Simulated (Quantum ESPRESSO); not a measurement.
# AgBr: infrared lines

AgBr (space group F4̄3m, No. 216); a = 6.013 Å. Zone-centre modes computed with LDA in Quantum ESPRESSO, at the computed lattice constants. Each line is drawn with a width of 4 cm⁻¹, chosen for the plot; the lines are those of transverse modes, and the longitudinal ones of polar modes lie higher.

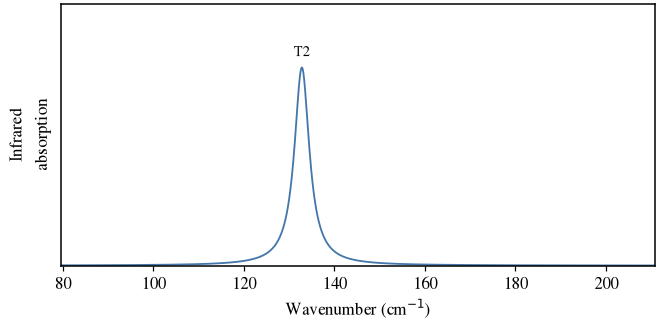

With two atoms in the primitive cell there are 3 optical modes. The two transverse ones lie at 132.8 cm⁻¹; the longitudinal one is lifted by its electric field.

This is not the usual form of AgBr, which has the space group Fm3̄m.

Wall times in the study that this comes from, which may hold more runs than are used here (LDA, AgBr, 2 atoms, k-mesh 6×6×6, cutoff 40 Ry), on shared hosts:

| program | run | hardware | wall time |
| --- | --- | --- | --- |
| Quantum ESPRESSO's pw.x | SCF | 4 MPI ranks of Arm Neoverse N1 | 7.5 s |
| Quantum ESPRESSO's ph.x | phonons by linear response | 4 MPI ranks of Arm Neoverse N1 | 2.5 min |
| Quantum ESPRESSO's dynmat.x | zone-centre modes, IR and Raman | 1 thread of Arm Neoverse N1 | 0.49 s |

Each time is that of one step. Some steps read the files of earlier runs, which need not all be listed here.

[This study's Quantum ESPRESSO runs used version 7.5.]
